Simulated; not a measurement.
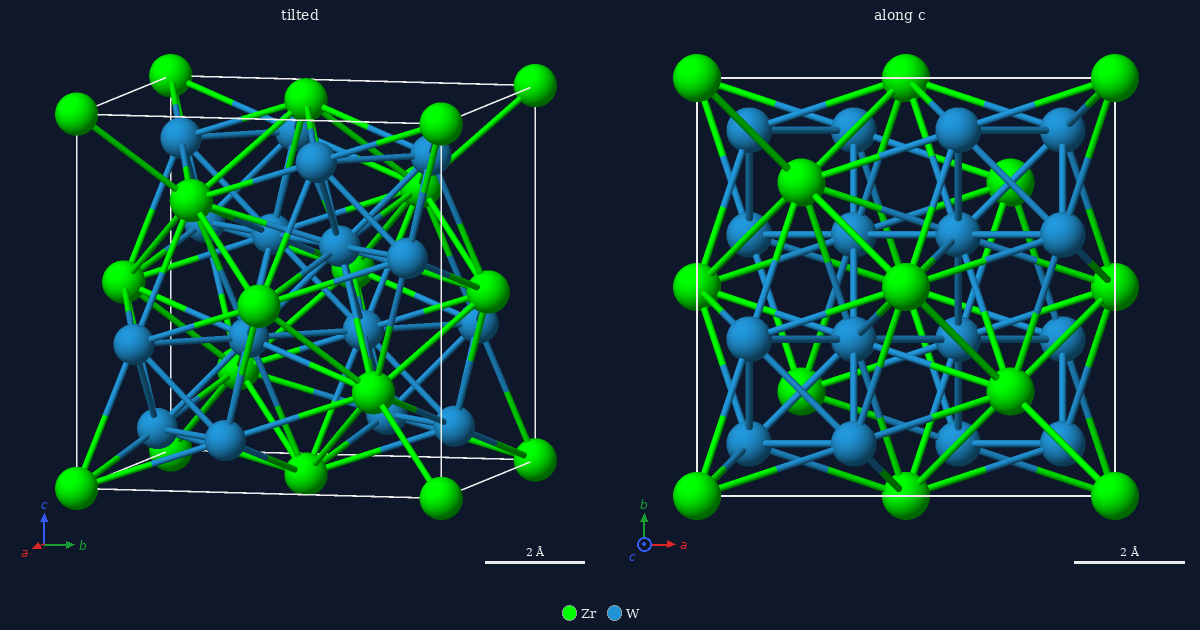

Drawn in the ball-and-stick manner and seen slightly off an axis and along the c axis. The parallelepiped is the conventional unit cell. Cell: a = 7.65 Å, b = 7.65 Å, c = 7.65 Å, α = 90.00°, β = 90.00°, γ = 90.00°.

The structure was taken from a structure as deposited in the Crystallography Open Database. Earlier steps of the study, as a rule a relaxation of our own, may have changed the cell and positions, so they can lie some per cent off the listed ones. It went into a calculation with the program.

### In words:

Formula: ZrW2. The structure has Fd-3m (No. 227) symmetry and a face-centred cubic lattice. Its structure type: cubic Laves phase (C15, MgCu₂ type). The cell comprises 8 formula units: 8 Zr, 16 W. Zr is coordinated by twelve W and four Zr (about 3.2 Å to W, 3.3 Å to Zr). About every W there are six Zr and six W (about 3.2 Å to Zr, 2.7 Å to W). The bonds build a three-dimensional framework.

Level of theory and settings: DFT PBE, scalar-relativistic, plane waves, PAW, plane waves up to 420 eV, k-points about 0.18 Å⁻¹ apart, Gaussian smearing of 0.1 eV, no spin polarisation.

### What is the band gap, if any?

A metal: bands cross the Fermi level.

### State the Bader charges by element.

Zr +1.39 e; W -0.70 e.

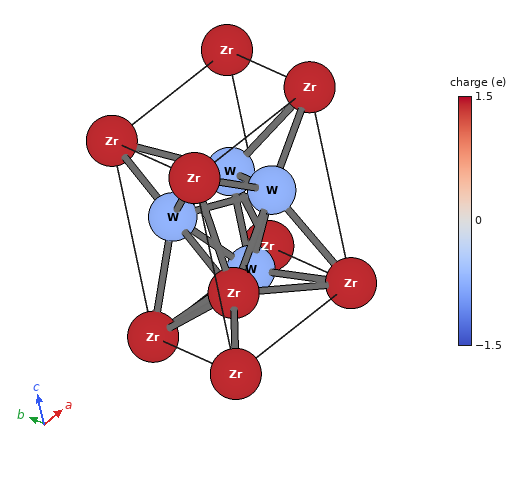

The atoms coloured by those charges. The run's cell of 6 atoms is drawn, so axes and origin can differ from the first picture.

### Do the forces and the stress vanish for this geometry?

Yes. All forces vanish to within 0.01 eV/Å. The pressure is 0.0 GPa, close to zero.

Time and hardware: the PBE single point behind this (6 atoms in its input) took 2.1 min on one thread of Arm Neoverse N1, with a peak memory of 0.56 GiB. Launch command: `dft run input.yaml --threads 1 --pin off --max-ram 2560MiB --backend cpu --events-out ev --progress --plain --runs-dir out`. The host was shared, and the program was a development build.
